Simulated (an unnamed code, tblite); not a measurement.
# Cr tetrapyrazinoporphyrazine (C₂₄H₈CrN₁₆): charged states by level of theory

What does removing or adding an electron cost or gain for Cr tetrapyrazinoporphyrazine (C₂₄H₈CrN₁₆)? Each charged state is run at several levels.

The runs use the unnamed code, Gaussian basis; as each input shows.

Plan: charge +1 sextet, at the geometry of the quintet (PBE0-D4/def2-SVP, PBE-D4/def2-SVP, r2SCAN-D4/def2-SVP, B2PLYP/def2-SVP, PBE-QIDH/def2-SVP, HF/def2-SVP); charge -1 quartet, at the geometry of the quintet (PBE0-D4/def2-SVP, PBE-D4/def2-SVP, r2SCAN-D4/def2-SVP, B2PLYP/def2-SVP, PBE-QIDH/def2-SVP, HF/def2-SVP); charge +1 quartet, at the geometry of the quintet (PBE0-D4/def2-SVP, PBE-D4/def2-SVP, r2SCAN-D4/def2-SVP); charge -1 sextet, at the geometry of the quintet (PBE0-D4/def2-SVP, PBE-D4/def2-SVP, r2SCAN-D4/def2-SVP); the starting quintet's energies come from earlier runs.

## (1) The geometry

The quintet was relaxed beforehand with r2SCAN-D4/def2-SVP.

49 atoms, charge 0, spin multiplicity 5.

Atoms are counted from 1 here; the program's logs count them from 0.

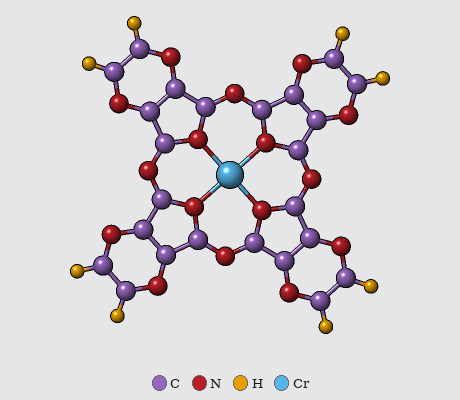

The geometry (carbon purple, nitrogen red, hydrogen amber, chromium blue).

Formally the metal is d4. No spin-orbit coupling is included.

## (2) Charge +1 sextet at the fixed geometry, PBE0-D4/def2-SVP

Input file in.yaml:

```yaml
crystal:
  periodic: [false, false, false]
  atoms:
    - {symbol: C, position_ang: [0.695308, 6.407959, 0.016575]}
    - {symbol: C, position_ang: [-0.720310, 6.405481, 0.020214]}
    - {symbol: N, position_ang: [-1.449449, 5.288936, 0.018908]}
    - {symbol: C, position_ang: [-0.714171, 4.176784, 0.015478]}
    - {symbol: C, position_ang: [0.697009, 4.179247, 0.013998]}
    - {symbol: N, position_ang: [1.428339, 5.293977, 0.013562]}
    - {symbol: C, position_ang: [1.123931, 2.781897, 0.008818]}
    - {symbol: N, position_ang: [2.385480, 2.395798, 0.004124]}
    - {symbol: C, position_ang: [2.775804, 1.135592, -0.000759]}
    - {symbol: N, position_ang: [1.984042, 0.004167, 0.002189]}
    - {symbol: C, position_ang: [2.779553, -1.124436, -0.002493]}
    - {symbol: N, position_ang: [2.393513, -2.386045, -0.000298]}
    - {symbol: C, position_ang: [1.133340, -2.776351, 0.003577]}
    - {symbol: N, position_ang: [0.001761, -1.984787, 0.002393]}
    - {symbol: C, position_ang: [-1.126896, -2.780428, 0.003597]}
    - {symbol: N, position_ang: [-2.388418, -2.394345, 0.000169]}
    - {symbol: C, position_ang: [-2.778707, -1.134085, -0.001800]}
    - {symbol: N, position_ang: [-1.986986, -0.002731, 0.002178]}
    - {symbol: C, position_ang: [-2.782485, 1.126064, 0.000828]}
    - {symbol: N, position_ang: [-2.396391, 2.387552, 0.006387]}
    - {symbol: C, position_ang: [-1.136165, 2.777932, 0.010357]}
    - {symbol: N, position_ang: [-0.004732, 1.986306, 0.007648]}
    - {symbol: C, position_ang: [-4.179870, 0.699229, -0.006333]}
    - {symbol: N, position_ang: [-5.294411, 1.430784, -0.013061]}
    - {symbol: C, position_ang: [-6.408479, 0.697889, -0.019091]}
    - {symbol: C, position_ang: [-6.406190, -0.717731, -0.018216]}
    - {symbol: N, position_ang: [-5.289780, -1.447045, -0.013461]}
    - {symbol: C, position_ang: [-4.177528, -0.711966, -0.007689]}
    - {symbol: C, position_ang: [-0.699930, -4.177878, 0.008551]}
    - {symbol: N, position_ang: [-1.430948, -5.292667, 0.014323]}
    - {symbol: C, position_ang: [-0.697637, -6.406603, 0.020617]}
    - {symbol: C, position_ang: [0.717842, -6.403880, 0.020877]}
    - {symbol: N, position_ang: [1.446766, -5.287093, 0.014844]}
    - {symbol: C, position_ang: [0.711364, -4.175209, 0.008735]}
    - {symbol: C, position_ang: [4.176897, -0.697722, -0.010741]}
    - {symbol: N, position_ang: [5.291259, -1.429574, -0.015954]}
    - {symbol: C, position_ang: [6.405318, -0.696643, -0.023246]}
    - {symbol: C, position_ang: [6.403076, 0.719004, -0.026549]}
    - {symbol: N, position_ang: [5.286894, 1.448669, -0.018729]}
    - {symbol: C, position_ang: [4.174650, 0.713501, -0.010102]}
    - {symbol: H, position_ang: [1.236086, 7.362291, 0.016101]}
    - {symbol: H, position_ang: [-1.264504, 7.357850, 0.023278]}
    - {symbol: H, position_ang: [-7.362805, 1.238577, -0.025369]}
    - {symbol: H, position_ang: [-7.358808, -1.261534, -0.022630]}
    - {symbol: H, position_ang: [-1.238296, -7.360911, 0.026206]}
    - {symbol: H, position_ang: [1.261983, -7.356248, 0.026840]}
    - {symbol: H, position_ang: [7.359905, -1.236975, -0.027398]}
    - {symbol: H, position_ang: [7.355994, 1.262213, -0.035285]}
    - {symbol: Cr, position_ang: [-0.001521, 0.000691, 0.004536]}
basis:
  gaussian: {orbitals: def2-SVP, fitting: {mean_field: def2-universal-jkfit}}
total_charge: 1
magnetization: {spin_polarized: true, initial_magnetization: 5}
hamiltonian: {xc: pbe0, dispersion: d4}
scf: {omitted_lower_state_checks: [starts]}
output: {orbitals: {seedname: orbitals}}
```

Run with:

```sh
> dft run in.yaml --threads 2 --pin off --events-out ev --progress --plain --max-ram 31744MiB --backend cuda --devices 0, --max-vram 18GiB
```

The program printed:

```text
Functional definition: PBE0
  name "PBE0"
  cite "Adamo & Barone, J. Chem. Phys. 110, 6158 (1999) doi:10.1063/1.478522"
  cite "Perdew, Burke & Ernzerhof, Phys. Rev. Lett. 77, 3865 (1996) doi:10.1103/PhysRevLett.77.3865"
  parent pbe
  parameter a = 0.25
  parameter kappa = 0.804
  parameter beta = 0.06672455060314922
  exchange = (1 - a)*pbe_x(kappa = kappa, mu = beta*pi^2/3) + a*exact_x
  correlation = pbe_c(beta = beta)
these checks for a lower state are left out or cut short: starts
3440 factors; integrals over basis functions are off by at most 2.0e-1 eV
mean field evaluation 1: about -77151.5378 eV, gradient 6.9e1 eV
mean field evaluation 2: about -77144.1745 eV, gradient 8.4e1 eV
mean field evaluation 4: about -77173.1010 eV, gradient 1.3e1 eV
mean field evaluation 8: about -77174.0148 eV, gradient 5.2e-1 eV
mean field evaluation 16: about -77174.0214 eV, gradient 5.1e-3 eV
mean field -77174.02140300 eV, -2836.0929761299 hartree, gradient 3.4e-5 eV, S^2 8.846933; 0 other end points of the search recorded, 0 dependent functions left out
reference -77174.02147924 eV, -2836.0929789315 hartree; 146, 141 occupied and 485, 490 virtual orbitals, 3440 factors
Total energy: -77176.40819805 eV, -2836.1806892300 hartree
Checks for a lower state left out: starts
```

Run time: 11 s. Hardware: 1 × H100 (card shared with other runs) with 2 threads of AMD EPYC 7R13, shared host.

From the report: HOMO -9.97 eV, LUMO -8.19 eV (over both spins); ⟨S²⟩ 8.847 (pure: 8.75).

## (3) Charge +1 sextet at the fixed geometry, PBE-D4/def2-SVP

start.molden holds the orbitals of an earlier run on this state, given as this run's starting guess.

in.yaml, as its differences from that of step 2:

```diff
@@ -53,6 +53,6 @@
 basis:
-  gaussian: {orbitals: def2-SVP, fitting: {mean_field: def2-universal-jkfit}}
+  gaussian: {orbitals: def2-SVP, fitting: {mean_field: def2-universal-jkfit}, initial_orbitals: start.molden}
 total_charge: 1
 magnetization: {spin_polarized: true, initial_magnetization: 5}
-hamiltonian: {xc: pbe0, dispersion: d4}
+hamiltonian: {xc: pbe, dispersion: d4}
 scf: {omitted_lower_state_checks: [starts]}
```

The command is unchanged.

The program printed:

```text
Functional definition: PBE
  name "PBE"
  cite "Perdew, Burke & Ernzerhof, Phys. Rev. Lett. 77, 3865 (1996) doi:10.1103/PhysRevLett.77.3865"
  parent pbe
  parameter kappa = 0.804
  parameter beta = 0.06672455060314922
  exchange = pbe_x(kappa = kappa, mu = beta*pi^2/3)
  correlation = pbe_c(beta = beta)
these checks for a lower state are left out or cut short: starts
3440 factors; integrals over basis functions are off by at most 2.0e-1 eV
mean field evaluation 1: about -77172.6196 eV, gradient 1.3e1 eV
mean field evaluation 2: about -77173.3941 eV, gradient 7.9e-1 eV
mean field evaluation 4: about -77173.4210 eV, gradient 3.1e-1 eV
mean field evaluation 8: about -77173.3983 eV, gradient 2.5e0 eV
mean field evaluation 16: about -77173.4558 eV, gradient 1.9e-5 eV
mean field -77173.45579088 eV, -2836.0721902676 hartree, gradient 1.5e-6 eV, S^2 8.786957; 0 other end points of the search recorded, 0 dependent functions left out
reference -77173.45589394 eV, -2836.0721940550 hartree; 146, 141 occupied and 485, 490 virtual orbitals, 3440 factors
Total energy: -77176.20872854 eV, -2836.1733588608 hartree
Checks for a lower state left out: starts
```

Run time: 19 s. Hardware: 1 × H100 (card shared with other runs) with 2 threads of AMD EPYC 7R13, shared host.

From the report: HOMO -8.64 eV, LUMO -8.71 eV (over both spins; with the spin held, an empty level of the minority spin lies below the top filled one); ⟨S²⟩ 8.787 (pure: 8.75).

## (4) Charge +1 sextet at the fixed geometry, r2SCAN-D4/def2-SVP

in.yaml, as its differences from that of step 3:

```diff
@@ -56,3 +56,3 @@
 magnetization: {spin_polarized: true, initial_magnetization: 5}
-hamiltonian: {xc: pbe, dispersion: d4}
+hamiltonian: {xc: r2scan, dispersion: d4}
 scf: {omitted_lower_state_checks: [starts]}
```

The command is unchanged.

The program printed (excerpt; [...] marks lines left out):

```text
Functional definition: r2SCAN
  name "r2SCAN"
  cite "Furness, Kaplan, Ning, Perdew & Sun, J. Phys. Chem. Lett. 11, 8208 (2020) doi:10.1021/acs.jpclett.0c02405"
  cite "Furness, Kaplan, Ning, Perdew & Sun, J. Phys. Chem. Lett. 11, 9248 (2020) doi:10.1021/acs.jpclett.0c03077"
  parent r2scan
[...]
3440 factors; integrals over basis functions are off by at most 2.0e-1 eV
[...]
mean field -77208.22759773 eV, -2837.3500306004 hartree, gradient 6.0e-6 eV, S^2 8.844572; 0 other end points of the search recorded, 0 dependent functions left out
reference -77208.22763033 eV, -2837.3500317982 hartree; 146, 141 occupied and 485, 490 virtual orbitals, 3440 factors
Total energy: -77209.04848100 eV, -2837.3801975039 hartree
Checks for a lower state left out: starts
```

Wall time 14 s (1 × H100 (card shared with other runs) with 2 threads of AMD EPYC 7R13, shared host); peak host memory 1.7 GiB.

From the report: HOMO -9.01 eV, LUMO -8.70 eV (over both spins); ⟨S²⟩ 8.845 (pure: 8.75).

## (5) Charge +1 sextet at the fixed geometry, B2PLYP/def2-SVP

in.yaml, as its differences from that of step 4:

```diff
@@ -56,4 +56,3 @@
 magnetization: {spin_polarized: true, initial_magnetization: 5}
-hamiltonian: {xc: r2scan, dispersion: d4}
+hamiltonian: {xc: {name: B2PLYP}}
 scf: {omitted_lower_state_checks: [starts]}
-output: {orbitals: {seedname: orbitals}}
```

The command is unchanged.

The program printed (excerpt; [...] marks lines left out):

```text
Functional definition: B2PLYP
  name "B2PLYP"
  cite "Grimme, J. Chem. Phys. 124, 034108 (2006) doi:10.1063/1.2148954"
  cite "Becke, Phys. Rev. A 38, 3098 (1988) doi:10.1103/PhysRevA.38.3098"
  cite "Lee, Yang & Parr, Phys. Rev. B 37, 785 (1988) doi:10.1103/PhysRevB.37.785"
[...]
3440 factors; integrals over basis functions are off by at most 2.0e-1 eV
[...]
mean field -77126.83712609 eV, -2834.3589859359 hartree, gradient 2.2e-6 eV, S^2 8.952425; 0 other end points of the search recorded, 0 dependent functions left out
45 core orbitals not correlated: weight in the atoms' cores, before any rotation towards them, 1.000 or more for the frozen orbitals, at most 0.000 for the correlated occupied ones
reference -77126.83755182 eV, -2834.3590015812 hartree; 101, 96 occupied and 485, 490 virtual orbitals, 3440 factors
second order -195.12062616 eV of doubles, -0.00000000 eV of singles
Total energy: -77179.52012088 eV, -2836.2950502848 hartree
Checks for a lower state left out: starts
```

Wall time 24 s (1 × H100 (card shared with other runs) with 2 threads of AMD EPYC 7R13, shared host); peak host memory 3.8 GiB.

Report: ⟨S²⟩ 8.952 (pure: 8.75). Doubts: spin contamination.

## (6) Charge +1 sextet at the fixed geometry, PBE-QIDH/def2-SVP

in.yaml, as its differences from that of step 5:

```diff
@@ -56,3 +56,3 @@
 magnetization: {spin_polarized: true, initial_magnetization: 5}
-hamiltonian: {xc: {name: B2PLYP}}
+hamiltonian: {xc: {name: PBE-QIDH}}
 scf: {omitted_lower_state_checks: [starts]}
```

Launched as before.

The program printed (excerpt; [...] marks lines left out):

```text
Functional definition: PBE-QIDH
  name "PBE-QIDH"
  cite "Brémond, Sancho-García, Pérez-Jiménez & Adamo, J. Chem. Phys. 141, 031101 (2014) doi:10.1063/1.4890314"
  cite "Perdew, Burke & Ernzerhof, Phys. Rev. Lett. 77, 3865 (1996) doi:10.1103/PhysRevLett.77.3865"
[...]
3440 factors; integrals over basis functions are off by at most 2.0e-1 eV
[...]
mean field -77087.24991515 eV, -2832.9041827669 hartree, gradient 2.4e-6 eV, S^2 9.066356; 0 other end points of the search recorded, 0 dependent functions left out
45 core orbitals not correlated: weight in the atoms' cores, before any rotation towards them, 1.000 or more for the frozen orbitals, at most 0.000 for the correlated occupied ones
reference -77087.24994308 eV, -2832.9041837935 hartree; 101, 96 occupied and 485, 490 virtual orbitals, 3440 factors
second order -179.22978966 eV of doubles, -0.00000000 eV of singles
Total energy: -77146.99320630 eV, -2835.0997082214 hartree
Checks for a lower state left out: starts
```

It took 28 s on 1 × H100 (card shared with other runs) with 2 threads of AMD EPYC 7R13, shared host; peak host memory 3.8 GiB.

From the report: ⟨S²⟩ 9.066 (pure: 8.75). Doubts: spin contamination.

## (7) Charge +1 sextet at the fixed geometry, HF/def2-SVP

in.yaml, as its differences from that of step 6:

```diff
@@ -56,3 +56,4 @@
 magnetization: {spin_polarized: true, initial_magnetization: 5}
-hamiltonian: {xc: {name: PBE-QIDH}}
+hamiltonian: {xc: hf}
 scf: {omitted_lower_state_checks: [starts]}
+output: {orbitals: {seedname: orbitals}}
```

The command is unchanged.

The program printed:

```text
Functional definition: HF
  name "HF"
  cite "Fock, Z. Phys. 61, 126 (1930) doi:10.1007/BF01340294"
  parent pbe
  exchange = exact_x
  correlation = 0
these checks for a lower state are left out or cut short: starts
3440 factors; integrals over basis functions are off by at most 2.0e-1 eV
mean field evaluation 1: about -76903.8292 eV, gradient 3.7e1 eV
mean field evaluation 2: about -76909.5992 eV, gradient 4.7e0 eV
mean field evaluation 4: about -76910.1192 eV, gradient 4.8e-2 eV
mean field evaluation 8: about -76910.9414 eV, gradient 4.4e-2 eV
mean field -76910.94154429 eV, -2826.4249696441 hartree, gradient 1.4e-5 eV, S^2 11.960948; 0 other end points of the search recorded, 0 dependent functions left out
reference -76910.94154429 eV, -2826.4249696441 hartree; 146, 141 occupied and 485, 490 virtual orbitals, 3440 factors
Total energy: -76910.94154429 eV, -2826.4249696441 hartree
Checks for a lower state left out: starts
```

Run time: 21 s. Hardware: 1 × H100 (card shared with other runs) with 2 threads of AMD EPYC 7R13, shared host.

From the report: HOMO -11.53 eV, LUMO -4.14 eV (over both spins); ⟨S²⟩ 11.961 (pure: 8.75). Doubts: spin contamination.

## (8) Vertical ionisation energy

Charged state less starting state, quintet to sextet; the starting state's energies are those of its earlier runs.

```csv
level,vertical ionisation energy (eV),time
HF/def2-SVP†,+5.98,33 s
PBE-D4/def2-SVP,+7.29,29 s
r2SCAN-D4/def2-SVP,+7.28,27 s
PBE0-D4/def2-SVP,+7.23,23 s
B2PLYP/def2-SVP†,+7.12,2.6 min
PBE-QIDH/def2-SVP†,+6.61,62 s
```

Times add the two runs; a level without a time comes out of a correlated run. † marks a level with a doubtful state (flagged, unstable, out of aufbau order, or strongly spin-contaminated); such levels are left out of the summary.

## (9) Charge -1 quartet at the fixed geometry, PBE0-D4/def2-SVP

in.yaml, as its differences from that of step 7:

```diff
@@ -53,6 +53,6 @@
 basis:
-  gaussian: {orbitals: def2-SVP, fitting: {mean_field: def2-universal-jkfit}, initial_orbitals: start.molden}
-total_charge: 1
-magnetization: {spin_polarized: true, initial_magnetization: 5}
-hamiltonian: {xc: hf}
+  gaussian: {orbitals: def2-SVP, fitting: {mean_field: def2-universal-jkfit}}
+total_charge: -1
+magnetization: {spin_polarized: true, initial_magnetization: 3}
+hamiltonian: {xc: pbe0, dispersion: d4}
 scf: {omitted_lower_state_checks: [starts]}
```

Launched as before.

The program printed (excerpt; [...] marks lines left out):

```text
Functional definition: PBE0
  name "PBE0"
  cite "Adamo & Barone, J. Chem. Phys. 110, 6158 (1999) doi:10.1063/1.478522"
  cite "Perdew, Burke & Ernzerhof, Phys. Rev. Lett. 77, 3865 (1996) doi:10.1103/PhysRevLett.77.3865"
  parent pbe
[...]
3440 factors; integrals over basis functions are off by at most 2.0e-1 eV
[...]
mean field -77184.01763635 eV, -2836.4603309296 hartree, gradient 4.6e-6 eV, S^2 4.640986; 0 other end points of the search recorded, 0 dependent functions left out
reference -77184.01770921 eV, -2836.4603336073 hartree; 146, 143 occupied and 485, 488 virtual orbitals, 3440 factors
Total energy: -77186.48707325 eV, -2836.5510810620 hartree
Checks for a lower state left out: starts
```

Run time: 32 s. Hardware: 1 × H100 (card shared with other runs) with 2 threads of AMD EPYC 7R13, shared host.

From the report: HOMO -1.79 eV, LUMO -0.62 eV (over both spins); ⟨S²⟩ 4.641 (pure: 3.75). Doubts: spin contamination.

## (10) Charge -1 quartet at the fixed geometry, PBE-D4/def2-SVP

in.yaml, as its differences from that of step 9:

```diff
@@ -53,6 +53,6 @@
 basis:
-  gaussian: {orbitals: def2-SVP, fitting: {mean_field: def2-universal-jkfit}}
+  gaussian: {orbitals: def2-SVP, fitting: {mean_field: def2-universal-jkfit}, initial_orbitals: start.molden}
 total_charge: -1
 magnetization: {spin_polarized: true, initial_magnetization: 3}
-hamiltonian: {xc: pbe0, dispersion: d4}
+hamiltonian: {xc: pbe, dispersion: d4}
 scf: {omitted_lower_state_checks: [starts]}
```

Same command.

The program printed:

```text
Functional definition: PBE
  name "PBE"
  cite "Perdew, Burke & Ernzerhof, Phys. Rev. Lett. 77, 3865 (1996) doi:10.1103/PhysRevLett.77.3865"
  parent pbe
  parameter kappa = 0.804
  parameter beta = 0.06672455060314922
  exchange = pbe_x(kappa = kappa, mu = beta*pi^2/3)
  correlation = pbe_c(beta = beta)
these checks for a lower state are left out or cut short: starts
3440 factors; integrals over basis functions are off by at most 2.0e-1 eV
mean field evaluation 1: about -77182.7242 eV, gradient 1.2e1 eV
mean field evaluation 2: about -77183.4979 eV, gradient 8.3e-1 eV
mean field evaluation 4: about -77183.5400 eV, gradient 3.2e-1 eV
mean field evaluation 8: about -77183.5412 eV, gradient 2.8e-5 eV
mean field evaluation 16: about -77183.5412 eV, gradient 2.3e-6 eV
mean field -77183.54120946 eV, -2836.4428225645 hartree, gradient 2.3e-6 eV, S^2 4.337116; 0 other end points of the search recorded, 0 dependent functions left out
reference -77183.54130525 eV, -2836.4428260845 hartree; 146, 143 occupied and 485, 488 virtual orbitals, 3440 factors
Total energy: -77186.38970427 eV, -2836.5475028180 hartree
Checks for a lower state left out: starts
```

Run time: 11 s. Hardware: 1 × H100 (card shared with other runs) with 2 threads of AMD EPYC 7R13, shared host.

Report: HOMO -1.31 eV, LUMO -1.28 eV (over both spins); ⟨S²⟩ 4.337 (pure: 3.75). Doubts: spin contamination.

## (11) Charge -1 quartet at the fixed geometry, r2SCAN-D4/def2-SVP

in.yaml, as its differences from that of step 10:

```diff
@@ -56,3 +56,3 @@
 magnetization: {spin_polarized: true, initial_magnetization: 3}
-hamiltonian: {xc: pbe, dispersion: d4}
+hamiltonian: {xc: r2scan, dispersion: d4}
 scf: {omitted_lower_state_checks: [starts]}
```

Same command.

The program printed (excerpt; [...] marks lines left out):

```text
Functional definition: r2SCAN
  name "r2SCAN"
  cite "Furness, Kaplan, Ning, Perdew & Sun, J. Phys. Chem. Lett. 11, 8208 (2020) doi:10.1021/acs.jpclett.0c02405"
  cite "Furness, Kaplan, Ning, Perdew & Sun, J. Phys. Chem. Lett. 11, 9248 (2020) doi:10.1021/acs.jpclett.0c03077"
  parent r2scan
[...]
3440 factors; integrals over basis functions are off by at most 2.0e-1 eV
[...]
mean field -77218.38296404 eV, -2837.7232334284 hartree, gradient 5.8e-6 eV, S^2 4.518966; 0 other end points of the search recorded, 0 dependent functions left out
reference -77218.38299847 eV, -2837.7232346939 hartree; 146, 143 occupied and 485, 488 virtual orbitals, 3440 factors
Total energy: -77219.23316549 eV, -2837.7544777557 hartree
Checks for a lower state left out: starts
```

Run time: 12 s. Hardware: 1 × H100 (card shared with other runs) with 2 threads of AMD EPYC 7R13, shared host; peak host memory 1.8 GiB.

HOMO -1.42 eV, LUMO -1.22 eV (over both spins); ⟨S²⟩ 4.519 (pure: 3.75). Doubts: spin contamination.

## (12) Charge -1 quartet at the fixed geometry, B2PLYP/def2-SVP

in.yaml, as its differences from that of step 11:

```diff
@@ -56,4 +56,3 @@
 magnetization: {spin_polarized: true, initial_magnetization: 3}
-hamiltonian: {xc: r2scan, dispersion: d4}
+hamiltonian: {xc: {name: B2PLYP}}
 scf: {omitted_lower_state_checks: [starts]}
-output: {orbitals: {seedname: orbitals}}
```

Launched as before.

The program printed (excerpt; [...] marks lines left out):

```text
Functional definition: B2PLYP
  name "B2PLYP"
  cite "Grimme, J. Chem. Phys. 124, 034108 (2006) doi:10.1063/1.2148954"
  cite "Becke, Phys. Rev. A 38, 3098 (1988) doi:10.1103/PhysRevA.38.3098"
  cite "Lee, Yang & Parr, Phys. Rev. B 37, 785 (1988) doi:10.1103/PhysRevB.37.785"
[...]
3440 factors; integrals over basis functions are off by at most 2.0e-1 eV
[...]
mean field -77135.63906482 eV, -2834.6824512180 hartree, gradient 3.6e-6 eV, S^2 4.873620; 0 other end points of the search recorded, 0 dependent functions left out
45 core orbitals not correlated: weight in the atoms' cores, before any rotation towards them, 1.000 or more for the frozen orbitals, at most 0.000 for the correlated occupied ones
reference -77135.63947231 eV, -2834.6824661932 hartree; 101, 98 occupied and 485, 488 virtual orbitals, 3440 factors
second order -197.95909298 eV of doubles, -0.00000000 eV of singles
Total energy: -77189.08842742 eV, -2836.6466790643 hartree
Checks for a lower state left out: starts
```

Wall time 17 s (1 × H100 (card shared with other runs) with 2 threads of AMD EPYC 7R13, shared host); peak host memory 3.8 GiB.

Report: ⟨S²⟩ 4.874 (pure: 3.75). Doubts: spin contamination.

(Part 1 of 2 ends here.)
